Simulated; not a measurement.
Consider Al$_{10}$C (slab).

Input file:

```
crystal:
  lattice:
    - [2.8362844918, 0.0, 0.0]
    - [-1.4181422459, 2.4562944222, 0.0]
    - [0.0, 0.0, 39.9748362768]
  atoms:
    - { symbol: Al, position: [0.3333333333, 0.6666666667, 0.2126337664] }
    - { symbol: Al, position: [0.0, 0.0, 0.2709338767] }
    - { symbol: Al, position: [0.6666666667, 0.3333333334, 0.329233987] }
    - { symbol: Al, position: [0.0, 0.0, 0.3875340974] }
    - { symbol: Al, position: [0.3333333333, 0.6666666667, 0.4458342076] }
    - { symbol: Al, position: [0.0, 0.0, 0.503520178] }
    - { symbol: Al, position: [0.6666666667, 0.3333333334, 0.5614996803] }
    - { symbol: Al, position: [0.0, 0.0, 0.6197912] }
    - { symbol: Al, position: [0.3333333333, 0.6666666667, 0.6776229413] }
    - { symbol: Al, position: [0.0, 0.0, 0.7366719062] }
    - { symbol: C, position: [0.0, 0.5, 0.845730353] }
basis:
  ecutwfc: 420
kpoints:
  mp_grid: { grid: [12, 12, 1] }
hamiltonian:
  xc: pbesol
scf:
  occupations: { method: gaussian, width: 0.1 }
output:
  forces: true
  stress: true
  eigenvalues: true
  write_density: true
  write_potential: true
  elf: true
  volumetric_format: npy
efield:
  axis: 3
  dipole_correction: true
  ramp_width: 0.04
```

Run with:

```sh
dft run input.yaml --threads 1 --pin off --max-ram 2560MiB --backend cpu --events-out ev --progress --plain --runs-dir out
```

Level of theory: DFT PBEsol, scalar-relativistic, plane waves, PAW.

What can the converged valence pseudo-density and electron localisation function tell about the bonding?

Answer. Al–Al (2.84 Å): the density is about 0.2 e/Å³ at the midpoint; the ELF peaks at about 0.60 between the atoms.
C–C (2.84 Å): ρ is about 0.12 e/Å³ halfway; the ELF is about 0.20 at the midpoint (no shared electron pair shows on this line).

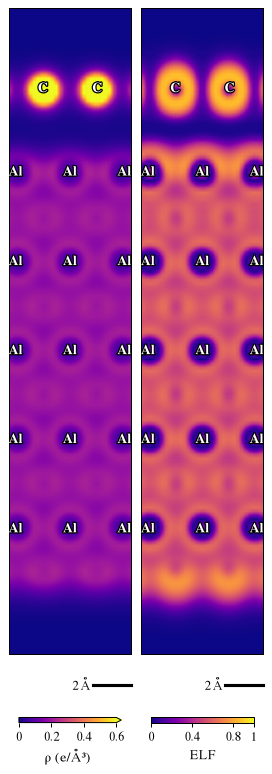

Computed valence pseudo-density and electron localisation function on the (100) plane of the calculation cell, a cut from vacuum to vacuum, in this order. Atoms just off the plane (Al, 0.8 Å away) can leave unmarked features too.

Core electrons are frozen (PAW), and the valence fields are smoothed inside the atomic spheres.

Time and hardware: the PBEsol single point behind this (11 atoms in its input) took 43 s of wall time on one thread of Intel Xeon Platinum 8259CL (Skylake/Cascade Lake), with a peak memory of 0.64 GiB. The host was shared, so the time is rough. The program was a development build.
